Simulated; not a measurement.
# MoN+ (triplet): correlated methods under varied settings

What do other methods and options give for MoN+ (triplet) at this geometry, and how long do they take?

Method: the settings change from run to run; program: unnamed code, Gaussian basis.

14 further runs of the same task are left out: 4 for a known fault of the program, 5 that didn't finish, 5 set aside as unsound or not needed.

### Step 1. The geometry

The geometry is a PBE0/def2-TZVP stationary point (not a proven minimum). No spin-orbit coupling is included. Elements past krypton take def2 core potentials.

2 atoms, charge 1, spin multiplicity 3.

Atoms are counted from 1 here; the program's logs count them from 0.

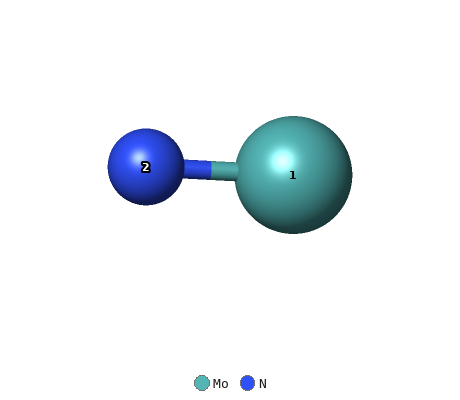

The geometry (molybdenum teal, nitrogen blue); atoms are numbered from 1 in the order of the file.

### Step 2. HF/def2-mTZVP

File in.yaml:

```yaml
crystal:
  periodic: [false, false, false]
  atoms:
    - {symbol: Mo, position_ang: [0.000000, 0.000000, 0.000000]}
    - {symbol: N, position_ang: [0.000000, 0.000000, 1.583400]}
basis:
  gaussian: {orbitals: def2-mTZVP}
total_charge: 1
magnetization: {spin_polarized: false, initial_magnetization: 2}
hamiltonian: {xc: hf, pseudopotentials: {relativity: none}}
output: {forces: true, orbitals: {seedname: orbitals}}
```

Started as:

```
$ dft run in.yaml --threads 1 --pin off --events-out ev --progress --plain --max-ram 2393MiB
```

The program printed:

```text
Functional definition: HF
  name "HF"
  cite "Fock, Z. Phys. 61, 126 (1930) doi:10.1007/BF01340294"
  parent pbe
  exchange = exact_x
  correlation = 0
533 factors; integrals over basis functions are off by at most 4.6e-4 eV
mean field evaluation 1: about -3291.5592 eV, gradient 9.1e1 eV
mean field evaluation 2: about -3291.5713 eV, gradient 9.1e1 eV
mean field evaluation 4: about -3307.3087 eV, gradient 2.6e1 eV
mean field evaluation 8: about -3308.8373 eV, gradient 4.6e-1 eV
mean field evaluation 16: about -3308.9677 eV, gradient 1.5e0 eV
mean field evaluation 32: about -3304.3638 eV, gradient 3.9e1 eV
mean field evaluation 64: about -3307.0491 eV, gradient 9.7e0 eV
mean field evaluation 96: about -3305.8593 eV, gradient 4.9e0 eV
mean field -3310.70265576 eV, -121.6660785242 hartree, gradient 1.6e-5 eV, S^2 2.000000; 3 other end points of the search recorded, 0 dependent functions left out
the calculation of the forces begins
reference -3310.70265576 eV, -121.6660785242 hartree; 11, 9 occupied and 41, 43 virtual orbitals, 533 factors
Total energy: -3310.70265576 eV, -121.6660785242 hartree
Atom 0 at     0.000000     0.000000     0.000000 Å, force    -0.000000    -0.000000     2.436203 eV/Å
Atom 1 at     0.000000     0.000000     1.583400 Å, force     0.000000     0.000000    -2.436203 eV/Å
Dipole moment:     0.000000    -0.000000    -1.064231 e Å
```

Wall time 0.94 s (1 thread of Arm Neoverse V2, shared host).

### Step 3. MP2 on ROHF/def2-SVP

File in.yaml:

```yaml
crystal:
  periodic: [false, false, false]
  atoms:
    - {symbol: Mo, position_ang: [0.000000, 0.000000, 0.000000]}
    - {symbol: N, position_ang: [0.000000, 0.000000, 1.583400]}
basis:
  gaussian: {orbitals: def2-SVP}
total_charge: 1
magnetization: {spin_polarized: false, initial_magnetization: 2}
correlation: {method: mp2, electrons: all}
```

The command is unchanged.

The program printed, cut to the lines that bear on the results:

```text
Functional definition: HF
  name "HF"
  cite "Fock, Z. Phys. 61, 126 (1930) doi:10.1007/BF01340294"
  parent pbe
[...]
469 factors; integrals over basis functions are off by at most 1.4e-3 eV
[...]
mean field -3308.76911675 eV, -121.5950222763 hartree, gradient 1.7e-6 eV, S^2 2.000000; 10 other end points of the search recorded, 0 dependent functions left out
unrestricted determinant -3309.71006608 eV, -121.6296015264 hartree, S^2 2.8852
reference -3308.76911675 eV, -121.5950222763 hartree; 11, 9 occupied and 34, 36 virtual orbitals, 469 factors
second order -13.69766968 eV of doubles, -0.08386113 eV of singles
Total energy: -3322.55064755 eV, -122.1014841919 hartree
```

It took 1.3 s on 1 thread of Arm Neoverse V2, shared host.

### Step 4. HF/def2-SVP

Edit in.yaml of step 3 so:

```diff
@@ -9,2 +9,4 @@
 magnetization: {spin_polarized: false, initial_magnetization: 2}
-correlation: {method: mp2, electrons: all}
+hamiltonian: {xc: hf}
+accuracy: high
+output: {orbitals: {seedname: orbitals}}
```

The command is unchanged.

The program printed, cut to the lines that bear on the results:

```text
Functional definition: HF
  name "HF"
  cite "Fock, Z. Phys. 61, 126 (1930) doi:10.1007/BF01340294"
  parent pbe
[...]
902 factors; integrals over basis functions are off by at most 3.1e-9 eV
[...]
mean field -3308.76918579 eV, -121.5950248135 hartree, gradient 2.0e-8 eV, S^2 2.000000; 1 other end points of the search recorded, 0 dependent functions left out
reference -3308.76918579 eV, -121.5950248135 hartree; 11, 9 occupied and 34, 36 virtual orbitals, 902 factors
Total energy: -3308.76918579 eV, -121.5950248135 hartree
```

Run time: 0.9 s. Hardware: 1 thread of Arm Neoverse V2, shared host.

### Step 5. BCCD on UHF/def2-SVP

File in.yaml:

```yaml
crystal:
  periodic: [false, false, false]
  atoms:
    - {symbol: Mo, position_ang: [0.000000, 0.000000, 0.000000]}
    - {symbol: N, position_ang: [0.000000, 0.000000, 1.583400]}
basis:
  gaussian: {orbitals: def2-SVP}
total_charge: 1
magnetization: {spin_polarized: true, initial_magnetization: 2}
correlation: {method: bccd, electrons: valence, diis_vectors: 2}
```

The command is unchanged.

The program printed, cut to the lines that bear on the results:

```text
Functional definition: HF
  name "HF"
  cite "Fock, Z. Phys. 61, 126 (1930) doi:10.1007/BF01340294"
  parent pbe
[...]
469 factors; integrals over basis functions are off by at most 1.4e-3 eV
[...]
mean field -3309.71006609 eV, -121.6296015266 hartree, gradient 2.9e-6 eV, S^2 2.885234; 15 other end points of the search recorded, 0 dependent functions left out
determinant -3309.71006609 eV, -121.6296015266 hartree, with singles and doubles -3321.28728238 eV, -122.0550563782 hartree
determinant -3307.64704431 eV, -121.5537868746 hartree, with singles and doubles -3319.54449184 eV, -121.9910100072 hartree
determinant -3306.27064734 eV, -121.5032052189 hartree, with singles and doubles -3317.85616182 eV, -121.9289650233 hartree
determinant -3305.07160341 eV, -121.4591411675 hartree, with singles and doubles -3315.50291796 eV, -121.8424849065 hartree
1 core orbitals not correlated: weight in the atoms' cores, before any rotation towards them, 1.000 or more for the frozen orbitals, at most 0.000 for the correlated occupied ones
reference -3309.71006609 eV, -121.6296015266 hartree; 10, 8 occupied and 34, 36 virtual orbitals, 469 factors
second order -10.96771694 eV of doubles, -0.00000000 eV of singles
cycle   1  -11.25341174 eV  change    3.2e-1 eV  update   6.6e-2
[...]
cycle  22  -11.48057695 eV  change    9.3e-7 eV  update   2.9e-6
WARN: the results are in doubt because among natural orbitals full CI differs from the method by -0.231 eV
Total energy: -3321.19064303 eV, -122.0515049476 hartree
In doubt: among natural orbitals full CI differs from the method by -0.231 eV
```

Run time: 9.5 s. Hardware: 1 thread of Arm Neoverse V2, shared host.

From the report: ⟨S²⟩ of the determinant 2.885 (pure triplet: 2.00); correlation -11.4806 eV; largest double amplitude 0.07. The determinant is far from a pure spin state, so its energy mixes those of several spin states (harmless only where they are near-degenerate, as at dissociation). The program marks this result as in doubt; its last lines say why.

### Step 6. CCSD on ROHF/def2-SVP

Edit in.yaml of step 5 so:

```diff
@@ -8,3 +8,3 @@
 total_charge: 1
-magnetization: {spin_polarized: true, initial_magnetization: 2}
-correlation: {method: bccd, electrons: valence, diis_vectors: 2}
+magnetization: {spin_polarized: false, initial_magnetization: 2}
+correlation: {method: ccsd, electrons: all}
```

Same command.

The program printed, cut to the lines that bear on the results:

```text
Functional definition: HF
  name "HF"
  cite "Fock, Z. Phys. 61, 126 (1930) doi:10.1007/BF01340294"
  parent pbe
[...]
469 factors; integrals over basis functions are off by at most 1.4e-3 eV
[...]
mean field -3308.76911675 eV, -121.5950222763 hartree, gradient 1.7e-6 eV, S^2 2.000000; 13 other end points of the search recorded, 0 dependent functions left out
[...]
determinant -3308.76911675 eV, -121.5950222763 hartree, with singles and doubles -3321.30495206 eV, -122.0557057270 hartree
determinant -3306.92260547 eV, -121.5271642384 hartree, with singles and doubles -3319.58256527 eV, -121.9924091798 hartree
determinant -3305.86357641 eV, -121.4882456382 hartree, with singles and doubles -3317.90365263 eV, -121.9307102781 hartree
determinant -3305.86076012 eV, -121.4881421416 hartree, with singles and doubles -3317.90541485 eV, -121.9307750387 hartree
determinant -3305.38493877 eV, -121.4706560294 hartree, with singles and doubles -3316.95851873 eV, -121.8959772482 hartree
determinant -3305.32071763 eV, -121.4682959459 hartree, with singles and doubles -3316.53743012 eV, -121.8805025272 hartree
determinant -3305.31298855 eV, -121.4680119075 hartree, with singles and doubles -3316.53838691 eV, -121.8805376883 hartree
unrestricted determinant -3309.71006609 eV, -121.6296015266 hartree, S^2 2.8852
reference -3308.76911675 eV, -121.5950222763 hartree; 11, 9 occupied and 34, 36 virtual orbitals, 469 factors
second order -13.69766968 eV of doubles, -0.08386113 eV of singles
cycle   1  -12.53083570 eV  change    5.0e-3 eV  update   2.9e-3
[...]
cycle   9  -12.53340451 eV  change    1.7e-5 eV  update   8.1e-6
WARN: the results are in doubt because among natural orbitals full CI differs from the method by -0.182 eV
Total energy: -3321.30252126 eV, -122.0556163966 hartree
In doubt: among natural orbitals full CI differs from the method by -0.182 eV
```

It took 12 s on 1 thread of Arm Neoverse V2, shared host.

From the report: correlation -12.5334 eV; T1 0.032; largest double amplitude 0.07. Mind the lines of doubt at the end of the log.

### Step 7. BCCD on UHF/def2-SVP

Edit in.yaml of step 6 so:

```diff
@@ -8,3 +8,5 @@
 total_charge: 1
-magnetization: {spin_polarized: false, initial_magnetization: 2}
-correlation: {method: ccsd, electrons: all}
+magnetization: {spin_polarized: true, initial_magnetization: 2}
+correlation: {method: bccd, electrons: outside_noble_gas}
+accuracy: high
+output: {forces: true}
```

Same command.

The program printed, cut to the lines that bear on the results:

```text
Functional definition: HF
  name "HF"
  cite "Fock, Z. Phys. 61, 126 (1930) doi:10.1007/BF01340294"
  parent pbe
[...]
902 factors; integrals over basis functions are off by at most 3.1e-9 eV
[...]
mean field -3309.71011900 eV, -121.6296034711 hartree, gradient 3.5e-8 eV, S^2 2.885225; 18 other end points of the search recorded, 0 dependent functions left out
determinant -3309.71011900 eV, -121.6296034711 hartree, with singles and doubles -3317.50200113 eV, -121.9159498578 hartree
determinant -3307.64709541 eV, -121.5537887526 hartree, with singles and doubles -3315.58503225 eV, -121.8455025510 hartree
determinant -3306.27071377 eV, -121.5032076603 hartree, with singles and doubles -3314.03993618 eV, -121.7887213178 hartree
determinant -3306.26800639 eV, -121.5031081658 hartree, with singles and doubles -3314.03959553 eV, -121.7887087988 hartree
determinant -3305.06948056 eV, -121.4590631540 hartree, with singles and doubles -3311.72022140 eV, -121.7034733719 hartree
5 core orbitals not correlated: weight in the atoms' cores, before any rotation towards them, 0.964 or more for the frozen orbitals, at most 0.026 for the correlated occupied ones
reference -3309.71011900 eV, -121.6296034711 hartree; 6, 4 occupied and 34, 36 virtual orbitals, 902 factors
second order -6.95875537 eV of doubles, -0.00000000 eV of singles
cycle   1  -7.47651862 eV  change    3.2e-1 eV  update   6.6e-2
[...]
cycle  31  -7.68166934 eV  change  -1.3e-10 eV  update  1.9e-10
WARN: the results are in doubt because among natural orbitals full CI differs from the method by -0.228 eV
[...]
Total energy: -3317.39178834 eV, -121.9118996125 hartree
Atom 0 at     0.000000     0.000000     0.000000 Å, force     0.000000     0.000000    -0.840810 eV/Å
Atom 1 at     0.000000     0.000000     1.583400 Å, force    -0.000000    -0.000000     0.840810 eV/Å
Dipole moment:     0.000000    -0.000000    -0.925630 e Å
In doubt: among natural orbitals full CI differs from the method by -0.228 eV
```

Run time: 21 s. Hardware: 1 thread of Arm Neoverse V2, shared host; peak memory 0.28 GiB.

From the report: ⟨S²⟩ of the determinant 2.885 (pure triplet: 2.00); correlation -7.6817 eV; largest double amplitude 0.07. The determinant is far from a pure spin state, so its energy mixes those of several spin states (harmless only where they are near-degenerate, as at dissociation). Mind the lines of doubt at the end of the log.

### Step 8. The runs in one table

 † marks a result that the program doubts.

```csv
level,correlated,functions,energy (eV),time
HF/def2-mTZVP,,52,-3310.7027,0.94 s
MP2 on ROHF/def2-SVP,all,45,-3322.5506,1.3 s
HF/def2-SVP,,45,-3308.7692,0.9 s
BCCD on UHF/def2-SVP †,valence,45,-3321.1906,9.5 s
CCSD on ROHF/def2-SVP †,all,45,-3321.3025,12 s
BCCD on UHF/def2-SVP †,outside noble gas,45,-3317.3918,21 s
```

### Step 9. Results

```
quantity                         value
    runs                             6
quickest            HF/def2-SVP, 0.9 s
 slowest  BCCD on UHF/def2-SVP †, 21 s
```

In words: Total energies in different bases, with other cores or another treatment of relativity can't be set against each other. BCCD on UHF/def2-SVP † took 23 times as long as HF/def2-SVP; the jobs differ in more than the method.
